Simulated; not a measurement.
# SiC (F-43m): Si_C, q = +2

Aim: the structure, spin and electronic states of Si_C in SiC (F-43m) with charge +2. The model is a cell of 54 host atoms with 1 C taken out and 1 Si put in.

Main program and level: unnamed code; plane-wave PAW DFT, r2SCAN; relaxation and single points of a defect supercell at fixed charge in a uniform background.

### Step 1. Starting point

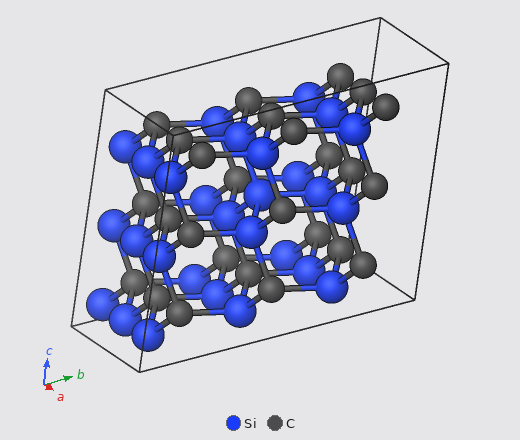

The starting structure, seen slightly off an axis (silicon blue, carbon dark grey).

The cell holds 54 atoms: 28 Si and 26 C. Cell: a = 9.242 Å, b = 9.242 Å, c = 9.242 Å, α = 60.0°, β = 60.0°, γ = 60.0°. It derives from SiC (space group F-43m). Nearest the centre at fractional (0.417, 0.417, 0.417): Si28 at 0.00 Å, Si29 at 1.89 Å, Si45 at 1.89 Å, Si33 at 1.89 Å, Si27 at 1.89 Å, C46 at 3.08 Å, C34 at 3.08 Å, C30 at 3.08 Å. The cell carries charge +2.

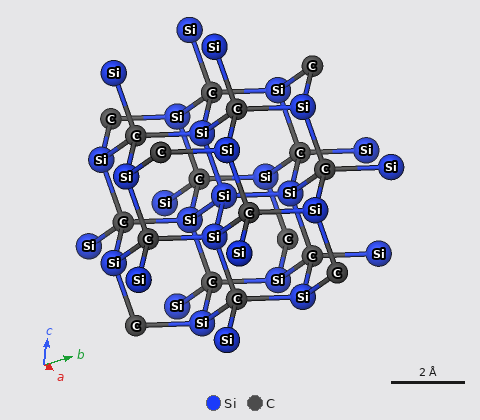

The atoms within 5 Å of the centre.

Known beforehand: the electronic dielectric constant, 7.01, and the static one, 10.34, computed on the host (DFPT, PBEsol, on the LDA cell), and a cell off the functional's own equilibrium shifts the ionic part.

The cell's shortest repeat is 9.2 Å.

### Step 2. Relaxation, r2SCAN

Each atom starts 0.05 Å or so off its site in a random direction: a symmetric start keeps its symmetry, and would miss off-centre moves and Jahn–Teller distortions. Forces are taken on a 2×2×2 shifted mesh. The cell holds 2 electrons fewer than the neutral one, with a uniform background that keeps it neutral on the whole.

Input file qp2.relax/input.yaml:

```yaml
crystal:
  lattice:
    - [0.0, 6.53484224, 6.53484224]
    - [6.53484224, 0.0, 6.53484224]
    - [6.53484224, 6.53484224, 0.0]
  atoms:
    - { symbol: Si, position: [0.0, 0.0, 0.0] }
    - { symbol: C, position: [0.08333333, 0.08333333, 0.08333333] }
    - { symbol: Si, position: [0.0, 0.0, 0.33333333] }
    - { symbol: C, position: [0.08333333, 0.08333333, 0.41666667] }
    - { symbol: Si, position: [0.0, 0.0, 0.66666667] }
    - { symbol: C, position: [0.08333333, 0.08333333, 0.75] }
    - { symbol: Si, position: [0.0, 0.33333333, 0.0] }
    - { symbol: C, position: [0.08333333, 0.41666667, 0.08333333] }
    - { symbol: Si, position: [0.0, 0.33333333, 0.33333333] }
    - { symbol: C, position: [0.08333333, 0.41666667, 0.41666667] }
    - { symbol: Si, position: [0.0, 0.33333333, 0.66666667] }
    - { symbol: C, position: [0.08333333, 0.41666667, 0.75] }
    - { symbol: Si, position: [0.0, 0.66666667, 0.0] }
    - { symbol: C, position: [0.08333333, 0.75, 0.08333333] }
    - { symbol: Si, position: [0.0, 0.66666667, 0.33333333] }
    - { symbol: C, position: [0.08333333, 0.75, 0.41666667] }
    - { symbol: Si, position: [0.0, 0.66666667, 0.66666667] }
    - { symbol: C, position: [0.08333333, 0.75, 0.75] }
    - { symbol: Si, position: [0.33333333, 0.0, 0.0] }
    - { symbol: C, position: [0.41666667, 0.08333333, 0.08333333] }
    - { symbol: Si, position: [0.33333333, 0.0, 0.33333333] }
    - { symbol: C, position: [0.41666667, 0.08333333, 0.41666667] }
    - { symbol: Si, position: [0.33333333, 0.0, 0.66666667] }
    - { symbol: C, position: [0.41666667, 0.08333333, 0.75] }
    - { symbol: Si, position: [0.33333333, 0.33333333, 0.0] }
    - { symbol: C, position: [0.41666667, 0.41666667, 0.08333333] }
    - { symbol: Si, position: [0.33333333, 0.33333333, 0.33333333] }
    - { symbol: Si, position: [0.41666667, 0.41666667, 0.41666667] }
    - { symbol: Si, position: [0.33333333, 0.33333333, 0.66666667] }
    - { symbol: C, position: [0.41666667, 0.41666667, 0.75] }
    - { symbol: Si, position: [0.33333333, 0.66666667, 0.0] }
    - { symbol: C, position: [0.41666667, 0.75, 0.08333333] }
    - { symbol: Si, position: [0.33333333, 0.66666667, 0.33333333] }
    - { symbol: C, position: [0.41666667, 0.75, 0.41666667] }
    - { symbol: Si, position: [0.33333333, 0.66666667, 0.66666667] }
    - { symbol: C, position: [0.41666667, 0.75, 0.75] }
    - { symbol: Si, position: [0.66666667, 0.0, 0.0] }
    - { symbol: C, position: [0.75, 0.08333333, 0.08333333] }
    - { symbol: Si, position: [0.66666667, 0.0, 0.33333333] }
    - { symbol: C, position: [0.75, 0.08333333, 0.41666667] }
    - { symbol: Si, position: [0.66666667, 0.0, 0.66666667] }
    - { symbol: C, position: [0.75, 0.08333333, 0.75] }
    - { symbol: Si, position: [0.66666667, 0.33333333, 0.0] }
    - { symbol: C, position: [0.75, 0.41666667, 0.08333333] }
    - { symbol: Si, position: [0.66666667, 0.33333333, 0.33333333] }
    - { symbol: C, position: [0.75, 0.41666667, 0.41666667] }
    - { symbol: Si, position: [0.66666667, 0.33333333, 0.66666667] }
    - { symbol: C, position: [0.75, 0.41666667, 0.75] }
    - { symbol: Si, position: [0.66666667, 0.66666667, 0.0] }
    - { symbol: C, position: [0.75, 0.75, 0.08333333] }
    - { symbol: Si, position: [0.66666667, 0.66666667, 0.33333333] }
    - { symbol: C, position: [0.75, 0.75, 0.41666667] }
    - { symbol: Si, position: [0.66666667, 0.66666667, 0.66666667] }
    - { symbol: C, position: [0.75, 0.75, 0.75] }
  host:
    repeats: [3, 3, 3]
    atoms:
      - { symbol: Si, position: [0.0, 0.0, 0.0] }
      - { symbol: C, position: [0.25, 0.25, 0.25] }
total_charge: 2
basis:
  ecutwfc: 500
  xc_grid: 2
hamiltonian:
  xc: r2scan
kpoints:
  mp_grid: { grid: [2, 2, 2], shift: [0.5, 0.5, 0.5] }
scf:
  occupations: { method: fixed }
  max_iter: 100
output:
  forces: true
  charged_corrections:
    epsilon: 7.01
    static_epsilon: 10.34
    defect_position: [0.416667, 0.416667, 0.416667]
relax:
  f_tol: 0.02
  max_steps: 80
  random_displacement: { amplitude: 0.05, seed: 5667 }
checkpoint:
  write: "../qp2.relax.run"
  compress: false
  write_wavefunctions: true
  write_every: 100000
```

Started as:

```console
> dft run input.yaml --threads 4 --pin off --max-ram 7536MiB --backend cpu --events-out ev --progress --plain --runs-dir out
```

Numbers of over 12 decimals in the logs are rounded to 6 here.

The log of the run:

```text
[... repeated set-up lines and file paths are left out, and long positions are rounded to six places ...]
Engine: dft, aarch64-unknown-linux-gnu
Pseudopotentials: kind: paw
Pseudopotential: Si, paw, valence charge 4, recommended cutoff 500 eV (meta_gga), Si.paw
Pseudopotential: C, paw, valence charge 4, recommended cutoff 500 eV (meta_gga), C.paw
Functional definition: r2SCAN
  parameter k0 = 0.174
  parameter k1 = 0.065
  parameter a1 = 4.9479
  exchange = r2scan_x(k0 = k0, k1 = k1, a1 = a1)
  correlation = r2scan_c
Crystal: 54 atoms, lattice volume = 558.130 Å³
Basis set: ecut = 500 eV, 14163 PW (Γ), exchange–correlation on 144×144×144 points (8 copies of the dense FFT grid, shifted against one another)
Bands: 161, of which v1, the nominal top of the filled ones, is band 107 counted from 1 (106 counted from 0)
Symmetry: 1 space group operations
k-points: 4 of 8 (time reversal used)
Non-local potential: Si, projectors of the file, l = 0: 2, l = 1: 2, l = 2: 2
Non-local potential: C, projectors of the file, l = 0: 2, l = 1: 2, l = 2: 1
PAW form: soft (Blöchl's): semilocal exchange-correlation on the pseudo side does not see the compensation charge
PAW frozen core: Si, regenerated for the run's functional (the file was generated under x = pbe(κ = 0.804, μ = 0.219515), c = pbe(β = 0.066725))
PAW frozen core: C, regenerated for the run's functional (the file was generated under x = pbe(κ = 0.804, μ = 0.219515), c = pbe(β = 0.066725))
PAW one-centre angular grid: Si, 302 points (default); XC on 160 Gauss nodes
PAW one-centre angular grid: C, 302 points (default); XC on 239 of its mesh's 2573 points in the sphere
Initial density: superposition of atomic densities (neutral atoms scaled as one to the charged cell's electrons: chi_scale 0, normalization atom), corrected by the library's trained network
Initial wavefunctions: pseudopotential atomic-orbital guess
Functional: x = r2scan, c = r2scan; τ floored in thin density (d = 2e-4 eV/Å³)
SCF iter   1: F=—  HF=-24459.285698 eV  |F-HF|=—  |Δ(HF+E_count)|=         —  Δρ=8.59e-3  dr2=7.11e-1  dr2_τ=5.05e0  ethr=1.77e-3  ⟨swp⟩=5.0  Hψ=2298  notcnv=0  defer=207
preconditioner: auto → Resta (q_TF=auto, 2.325 Å⁻¹)  ε∞=4.3  [insulator: Δε(μ)=0.027 eV  Ē_g=12.662 eV  n_scr=112 (ndim 8)  ℏωp=23.0 eV  f_vac=0.000  ε∞_Penn≈4.3]
SCF iter   2: F=—  HF=-24460.239998 eV  |F-HF|=—  |Δ(HF+E_count)|=   9.54e-1  Δρ=5.10e-3  dr2=1.23e-1  dr2_τ=4.27e-3  ethr=3.32e-4  ⟨swp⟩=3.0  Hψ=1093  notcnv=0  defer=208
SCF iter   3: F=—  HF=-24460.227776 eV  |F-HF|=—  |Δ(HF+E_count)|=   1.22e-2  Δρ=1.59e-3  dr2=1.07e-2  dr2_τ=9.36e-4  ethr=5.76e-5  ⟨swp⟩=2.2  Hψ=721  notcnv=0  defer=208
SCF iter   4: F=—  HF=-24460.227452 eV  |F-HF|=—  |Δ(HF+E_count)|=   3.24e-4  Δρ=4.46e-4  dr2=1.51e-3  dr2_τ=2.48e-4  ethr=4.98e-6  ⟨swp⟩=2.0  Hψ=805  notcnv=0  defer=208
SCF iter   5: F=—  HF=-24460.227103 eV  |F-HF|=—  |Δ(HF+E_count)|=   3.48e-4  Δρ=1.17e-4  dr2=8.17e-5  dr2_τ=5.30e-6  ethr=7.05e-7  ⟨swp⟩=3.0  Hψ=1072  notcnv=0  defer=208
SCF iter   6: F=—  HF=-24460.227133 eV  |F-HF|=—  |Δ(HF+E_count)|=   2.91e-5  Δρ=4.29e-5  dr2=1.57e-5  dr2_τ=1.45e-6  ethr=4.67e-9  ⟨swp⟩=4.0  Hψ=1944  notcnv=0
SCF iter   7: F=-24460.227133 eV  HF=-24460.227134 eV  |F-HF|=9.78e-7  |Δ(HF+E_count)|=   1.02e-6  Δρ=1.49e-5  dr2=1.75e-6  dr2_τ=1.72e-7  ethr=4.67e-9  ⟨swp⟩=4.0  Hψ=1760  notcnv=0
SCF 1 converged in 7 iterations: F = -24460.227133 eV  dr2 = 1.75e-6
  greatest PAW one-centre occupation: 0.810 electrons in one spin orbital (limit 2), on the Si atom at site 27 (counted from 0), in its partial waves of l = 0
relax step   1: F+E_penalty+E_count = -24460.22713257 eV  Δ(F+E_penalty+E_count) = +0.000e0 eV  max|allowed force component| = 9.419e0 eV/Å  Δτ_max = 0.0000 Å  (7 SCF iters, dr2 threshold 1.00e-5 eV, accepted)
[... the SCF cycles and remarks between the steps are left out from here to the last step ...]
relax step   2: F+E_penalty+E_count = -24466.83662247 eV  Δ(F+E_penalty+E_count) = -6.609e0 eV  max|allowed force component| = 3.023e0 eV/Å  Δτ_max = 0.1951 Å  (6 SCF iters, dr2 threshold 1.00e-4 eV, accepted)
relax step   3: F+E_penalty+E_count = -24468.35835213 eV  Δ(F+E_penalty+E_count) = -1.522e0 eV  max|allowed force component| = 8.750e-1 eV/Å  Δτ_max = 0.1759 Å  (19 SCF iters, dr2 threshold 1.00e-4 eV, accepted)
relax step   4: F+E_penalty+E_count = -24468.31899190 eV  Δ(F+E_penalty+E_count) = +3.936e-2 eV  max|allowed force component| = 1.011e0 eV/Å  Δτ_max = 0.0857 Å  (5 SCF iters, dr2 threshold 6.42e-5 eV, rejected (line search))
relax step   5: F+E_penalty+E_count = -24468.47821360 eV  Δ(F+E_penalty+E_count) = -1.199e-1 eV  max|allowed force component| = 1.355e-1 eV/Å  Δτ_max = 0.0424 Å  (8 SCF iters, accepted)
relax step   6: F+E_penalty+E_count = -24468.48157589 eV  Δ(F+E_penalty+E_count) = -3.362e-3 eV  max|allowed force component| = 2.617e-2 eV/Å  Δτ_max = 0.0103 Å  (5 SCF iters, dr2 threshold 1.15e-6 eV, accepted)
relax step   7: F+E_penalty+E_count = -24468.48168939 eV  Δ(F+E_penalty+E_count) = -1.135e-4 eV  max|allowed force component| = 1.410e-2 eV/Å  Δτ_max = 0.0022 Å  (5 SCF iters, accepted)
relax step   8: F+E_penalty+E_count = -24468.48171963 eV  Δ(F+E_penalty+E_count) = -3.024e-5 eV  max|allowed force component| = 8.437e-3 eV/Å  Δτ_max = 0.0016 Å  (5 SCF iters, accepted)
relax step   9: F+E_penalty+E_count = -24468.48173428 eV  Δ(F+E_penalty+E_count) = -1.465e-5 eV  max|allowed force component| = 8.304e-3 eV/Å  Δτ_max = 0.0006 Å  (5 SCF iters, accepted)
relax step  10: F+E_penalty+E_count = -24468.48179864 eV  Δ(F+E_penalty+E_count) = -6.437e-5 eV  max|allowed force component| = 1.097e-2 eV/Å  Δτ_max = 0.0031 Å  (6 SCF iters, accepted)
SCF iter   1: F=—  HF=-24468.485502 eV  |F-HF|=—  |Δ(HF+E_count)|=         —  Δρ=1.71e-3  dr2=3.00e-2  dr2_τ=1.36e-3  ethr=1.86e-4  ⟨swp⟩=4.0  Hψ=852  notcnv=0  defer=208
SCF iter   2: F=—  HF=-24468.482872 eV  |F-HF|=—  |Δ(HF+E_count)|=   2.63e-3  Δρ=7.07e-4  dr2=6.99e-3  dr2_τ=8.26e-4  ethr=1.40e-5  ⟨swp⟩=2.8  Hψ=863  notcnv=0  defer=208
SCF iter   3: F=—  HF=-24468.482120 eV  |F-HF|=—  |Δ(HF+E_count)|=   7.52e-4  Δρ=2.49e-4  dr2=3.36e-4  dr2_τ=5.77e-6  ethr=3.27e-6  ⟨swp⟩=2.5  Hψ=753  notcnv=0  defer=205
SCF iter   4: F=—  HF=-24468.482056 eV  |F-HF|=—  |Δ(HF+E_count)|=   6.42e-5  Δρ=8.53e-5  dr2=9.06e-5  dr2_τ=4.53e-6  ethr=1.57e-7  ⟨swp⟩=2.0  Hψ=827  notcnv=0  defer=191
SCF iter   5: F=—  HF=-24468.481829 eV  |F-HF|=—  |Δ(HF+E_count)|=   2.26e-4  Δρ=2.76e-5  dr2=7.27e-6  dr2_τ=9.79e-8  ethr=4.23e-8  ⟨swp⟩=2.0  Hψ=656  notcnv=0  defer=191
SCF iter   6: F=—  HF=-24468.481829 eV  |F-HF|=—  |Δ(HF+E_count)|=   8.33e-7  Δρ=6.82e-6  dr2=2.21e-7  dr2_τ=1.76e-8  ethr=3.40e-9  ⟨swp⟩=2.0  Hψ=777  notcnv=0  defer=191
SCF iter   7: F=-24468.481829 eV  HF=-24468.481829 eV  |F-HF|=1.04e-8  |Δ(HF+E_count)|=   6.81e-8  Δρ=1.85e-6  dr2=2.38e-8  dr2_τ=2.42e-9  ethr=4.67e-11  ⟨swp⟩=4.0  Hψ=1924  notcnv=0
SCF 11 converged in 7 iterations: F = -24468.481829 eV  dr2 = 2.38e-8
relax step  11: F+E_penalty+E_count = -24468.48182859 eV  Δ(F+E_penalty+E_count) = -2.995e-5 eV  max|allowed force component| = 1.973e-2 eV/Å  Δτ_max = 0.0065 Å  (7 SCF iters, accepted)
NSCF: frozen V_eff on 4 k-points
the band table was solved once a step of the walk had ended and its energy, with any forces and stress, was formed, with the checks that follow a solve (3727 applications of the Hamiltonian). They found nothing against the state; [...]
iter 1 solved again at ethr=1.12e-11 eV; its pass at ethr=3.10e-3 eV (dr2=2.39e-8 eV) is discarded
SCF iter   1: F=—  HF=-24468.481829 eV  |F-HF|=—  |Δ(HF+E_count)|=         —  Δρ=1.85e-6  dr2=2.39e-8  dr2_τ=2.42e-9  ethr=1.12e-11  ⟨swp⟩=1.0  Hψ=1800  notcnv=0
SCF iter   2: F=-24468.481829 eV  HF=-24468.481829 eV  |F-HF|=5.53e-10  |Δ(HF+E_count)|=   1.10e-9  Δρ=7.54e-7  dr2=3.33e-9  dr2_τ=4.25e-10  ethr=1.11e-11  ⟨swp⟩=3.0  Hψ=1495  notcnv=0
SCF 12 converged in 2 iterations: F = -24468.481829 eV  dr2 = 3.33e-9
NSCF: frozen V_eff on 4 k-points
the band table was solved once a step of the walk had ended and its energy, with any forces and stress, was formed, with the checks that follow a solve (2346 applications of the Hamiltonian). They found nothing against the state; [...]
SCF converged after 2 iterations
Free energy (F): -24468.481829 eV
Harris-Foulkes:  -24468.481829 eV  (|F-HF|=5.53e-10)
Internal energy: -24468.481829 eV  (E = F + TS)
E sigma→0 (E₀):  -24468.481829 eV
Fermi energy:    9.989574 eV
--- Per-component energies (eV) ---
  E_band       = 707.099173
  E_kinetic    = 3607.343467
  E_local      = -2747.977939  (includes V_loc(G=0)·N_el)
  E_nonlocal   = 1362.741378
  E_hartree    = 872.786279
  E_xc         = -2725.664817
  E_vxc        = -3166.240499  (∫ρ·V_xc dr)
  E_paw        = -17166.528769  (= ΣΔE_a)
  E_vpaw       = -242.228033  (= ΣTr[D̂ρ^β])
  E_aug_tail   = 0.000223  (compensation charges beyond the density's cutoff)
  E_vtau       = 147.888015  (kinetic-family band-sum trace: ∫τ·v_τ [+ j·A + Jᵃ·Aᵃ] dr)
  E_ewald      = -7668.397411
  E_core_change = -2.784241  (= ΣΔE_core)
  E_smearing   = -0.000000  (= −TS)
  E_closure    = -0.000000  (closes the sum)
  E_deformation_potential = 36.644576  (in the stress; not in F)
  Σ components = -24468.481829   (vs F -24468.481829, Δ=0.00e0)
--- Forces (eV/Å), atoms counted from 1 ---
  atom   1  Si     0.00196731    -0.00187555     0.00487099
  atom   2  C      0.00079065     0.00140801    -0.00134742
  [... 23 atoms left out ...]
  atom  26  C     -0.00255888     0.00115704     0.00711070
  atom  27  Si     0.00706545     0.00706779    -0.01058304
  atom  28  Si     0.00556325     0.00113266    -0.00886843
  atom  29  Si    -0.01232221    -0.00334069    -0.00935869
  atom  30  C     -0.00286131    -0.00264859     0.00518569
  [... 1 atom left out ...]
  atom  32  C      0.00341023     0.00146514    -0.00603969
  atom  33  Si    -0.00631250     0.00744643     0.01970442
  atom  34  C      0.00147051    -0.00111628    -0.00221685
  [... 10 atoms left out ...]
  atom  45  Si     0.00322810    -0.00292207     0.01567765
  atom  46  C     -0.00405756     0.00202939    -0.00345032
  [... 8 atoms left out ...]
  max |Σ_I F_I| component: 4.25e-3 eV/Å
--- Charged-cell corrections in eV (Makov–Payne, q = +2.000 e, ε = 10.340) ---
  F (periodic)     = -24468.481829  (uncorrected; the corrections below are reported, never added to it)
  E_corr1          = +0.977063  (monopole, q²α_M/2εL)
  F Makov-Payne    = -24467.504766  (F + E_corr1; no measured alignment; for a localised charge, not one spread in a band: unchecked)
  no potential alignment in this run, which stands beside a crystal: run the host's input off dft write-host-input, and read the two finished runs by dft place-levels (neither reads a slab, a wire or a sheet, whose cell leaves a vacuum)
--- Band table (eV) ---
  k-point 0: bands = ["-6.5855", "-5.4994", "-4.9016", "-4.8821", [... 153 left out ...] "18.0048", "18.0191", "18.2856", "18.3597"]
  k-point 1: bands = ["-6.2270", "-5.8578", "-5.4683", "-5.1983", [... 153 left out ...] "18.1071", "18.2133", "18.2145", "18.3173"]
  [... further k-points left out ...]
--- Relaxed structure (11 steps of the walk, 10 accepted, 0 SCFs on fresh bases) ---
  F+E_penalty+E_count = -24468.48182859 eV   max|allowed force component| = 1.973e-2 eV/Å
  atoms:
    - { symbol: Si, position: [-0.001197, -0.000121, -7.898971524669305e-6] }
    - { symbol: C, position: [0.082367, 0.083494, 0.083410] }
    [... 23 atoms left out ...]
    - { symbol: C, position: [0.416585, 0.417701, 0.076833] }
    - { symbol: Si, position: [0.320338, 0.321387, 0.321731] }
    - { symbol: Si, position: [0.416057, 0.417008, 0.412762] }
    - { symbol: Si, position: [0.320931, 0.322187, 0.707222] }
    - { symbol: C, position: [0.417360, 0.418487, 0.753304] }
    [... 1 atom left out ...]
    - { symbol: C, position: [0.417068, 0.752236, 0.079243] }
    - { symbol: Si, position: [0.319000, 0.705998, 0.324159] }
    - { symbol: C, position: [0.416706, 0.754450, 0.418186] }
    [... 10 atoms left out ...]
    - { symbol: Si, position: [0.704932, 0.320159, 0.324127] }
    - { symbol: C, position: [0.753406, 0.417818, 0.418192] }
    [... 8 atoms left out ...]
```

Elapsed: 4.2 min, on 4 threads of Arm Neoverse V1, shared host; peak memory 2.7 GiB.

Step by step:

| step | energy less that of the first step (eV) | largest force component (eV/Å) |
| --- | --- | --- |
| 1 | 0.0000 | 9.4191 |
| 2 | -6.6095 | 3.0226 |
| 3 | -8.1312 | 0.8750 |
| 4 | -8.0919 | 1.0111 |
| 5 | -8.2511 | 0.1355 |
| 6 | -8.2544 | 0.0262 |
| 7 | -8.2546 | 0.0141 |
| 8 | -8.2546 | 0.0084 |
| 9 | -8.2546 | 0.0083 |
| 10 | -8.2547 | 0.0110 |
| 11 | -8.2547 | 0.0197 |

Relaxation step 4 was tried and not accepted.

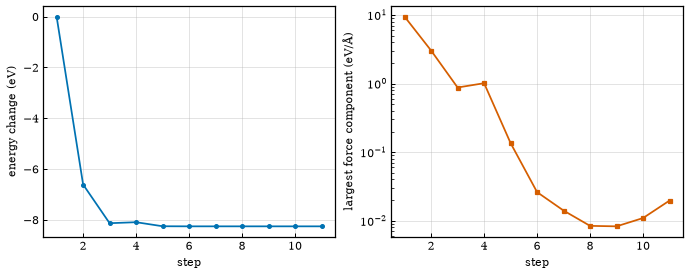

Energy and largest force along the relaxation.

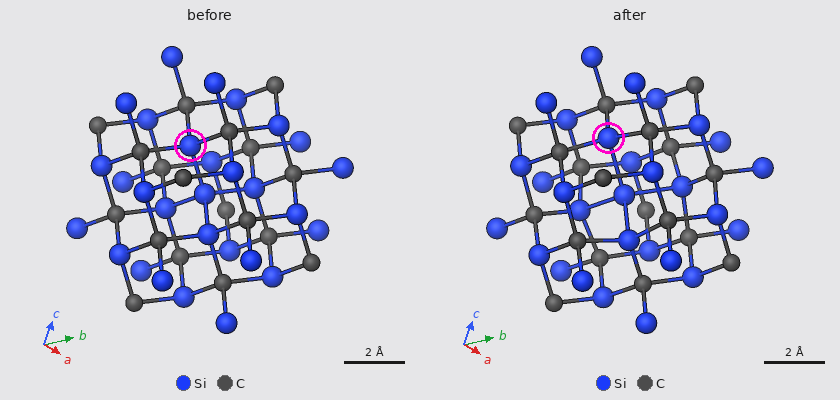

Before and after: the atoms that start within 5 Å of the centre. Si29, which moves most, is ringed if it is among them.

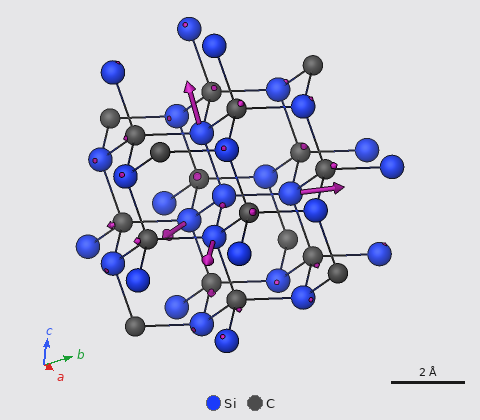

Displacements in the relaxation from the typed sites near the centre, exaggerated, the mean shift taken out; the longest in the cell stands for 0.30 Å.

The atoms that moved most (Å, from the sites as typed, ahead of the random displacement, the mean shift of all atoms taken out):

| atom | dx | dy | dz | length |
| --- | --- | --- | --- | --- |
| Si29 | 0.187 | 0.186 | -0.152 | 0.304 |
| Si45 | -0.152 | 0.191 | 0.166 | 0.295 |
| Si33 | 0.191 | -0.152 | 0.165 | 0.295 |
| Si27 | -0.160 | -0.159 | -0.161 | 0.277 |
| C26 | -0.041 | -0.041 | 0.008 | 0.059 |
| C22 | -0.041 | 0.006 | -0.039 | 0.057 |
| C10 | 0.006 | -0.041 | -0.039 | 0.057 |
| C46 | 0.012 | 0.034 | 0.032 | 0.048 |

The largest force component ends at 0.0197 eV/Å, within the tolerance of 0.02 eV/Å. The energy fell by 8.25 eV, counted from the randomly displaced start.

Neighbours of Si28 at the end:

| atom | distance (Å) |
| --- | --- |
| Si27 | 2.131 |
| Si45 | 2.181 |
| Si33 | 2.182 |
| Si29 | 2.223 |
| C44 | 3.089 |
| C32 | 3.090 |
| C26 | 3.099 |
| C22 | 3.118 |
| C10 | 3.118 |
| C24 | 3.119 |
| C12 | 3.121 |
| C40 | 3.122 |
| C16 | 3.124 |
| C46 | 3.147 |
| C34 | 3.147 |
| C30 | 3.160 |

(Part 1 of 2 ends here.)

[Logs are printed without paths, hosts, clocks, repeated set-up lines and the standing remarks that a program may print on its own settings, such as how far it seeks lower states.]

[Hosts, paths, dates, database ids (printed as entryN), source tags and the programs' standing remarks are cut or masked in the printed files.]

[A defect's name tells the site on which it was built; relaxed atoms can leave that site.]

[For some hosts the program warned that the k-mesh of the response run may be too coarse for force constants and the static dielectric constant; such warnings are not shown here.]
